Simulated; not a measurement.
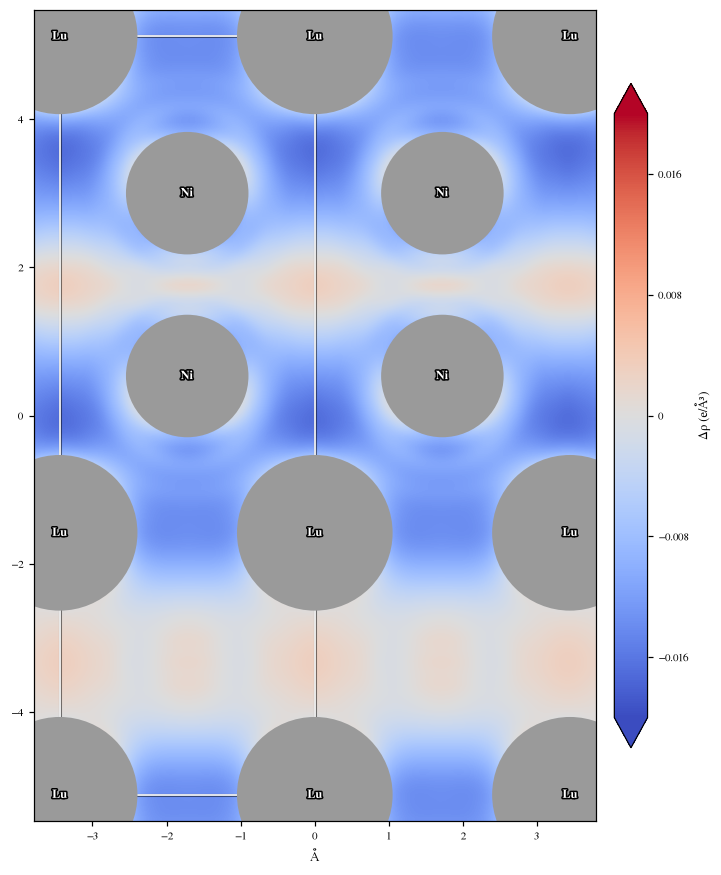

Lu2InNi2. Density of the crystal less the densities of its In sublattice and of the rest (Lu and Ni), each computed alone with the atoms in place (the rest with spin, the In sublattice without): a map on the (110) plane of the conventional cell, with grey discs over the atomic cores. Cores are masked to 1.0 Å (Lu), 0.9 Å (In) and 0.8 Å (Ni).

Space group P4/mbm; the calculation finds a residual pressure of about 6 GPa at this fixed cell; computed without spin polarisation. The cell comes from a database of computed structures, not from a measurement.

These are results of an electronic-structure code, DFT PBE, scalar-relativistic, plane waves, PAW, not measurements.

Core electrons are frozen (PAW), so the fields are smoothed inside the atomic spheres.

```
Lu In Ni
1.0
     7.23597    0.00000    0.00000
     0.00000    7.23597    0.00000
     0.00000    0.00000    3.44271
Lu In Ni
4 2 4
Direct
  0.17271 0.67271 0.50000
  0.82729 0.32729 0.50000
  0.32729 0.17271 0.50000
  0.67271 0.82729 0.50000
  0.50000 0.50000 0.00000
  0.00000 0.00000 0.00000
  0.62053 0.12053 0.00000
  0.37947 0.87947 0.00000
  0.87947 0.62053 0.00000
  0.12053 0.37947 0.00000
```

### How does charge move when the In sublattice is put in?

Over the whole cell, outside the masked cores, the largest gain, 0.04 e/Å³, lies 1.5 Å from an indium nucleus and 1.5 Å from a nickel one, and the largest loss lies at the edge of the masked core of In.
- About 0.5 e is rearranged for each In atom.
- By Bader's partition In carries −0.55 e, so it takes electrons from the rest. Among metals such charges hang on how the charge between the atoms is shared out.

### How much energy binds the In sublattice to the rest, with both frozen?

E(crystal) − E(In sublattice) − E(rest) is −3.0 eV for each In atom (negative: bound). The references are the frozen sublattices, not the elements, so this isn't a formation energy. A moment in a sublattice run without spin would make it less negative.

Timing: 3 timed runs behind this (inputs of 2 to 10 atoms) needed 14 s to 6.8 min of wall time each, on 2 threads of Arm Neoverse N1. Launch command: `dft run input.yaml --threads 2 --pin off --max-ram 4096MiB --backend cpu --events-out ev --progress --plain --runs-dir out`. The hosts were shared with other jobs. The program was a development build.
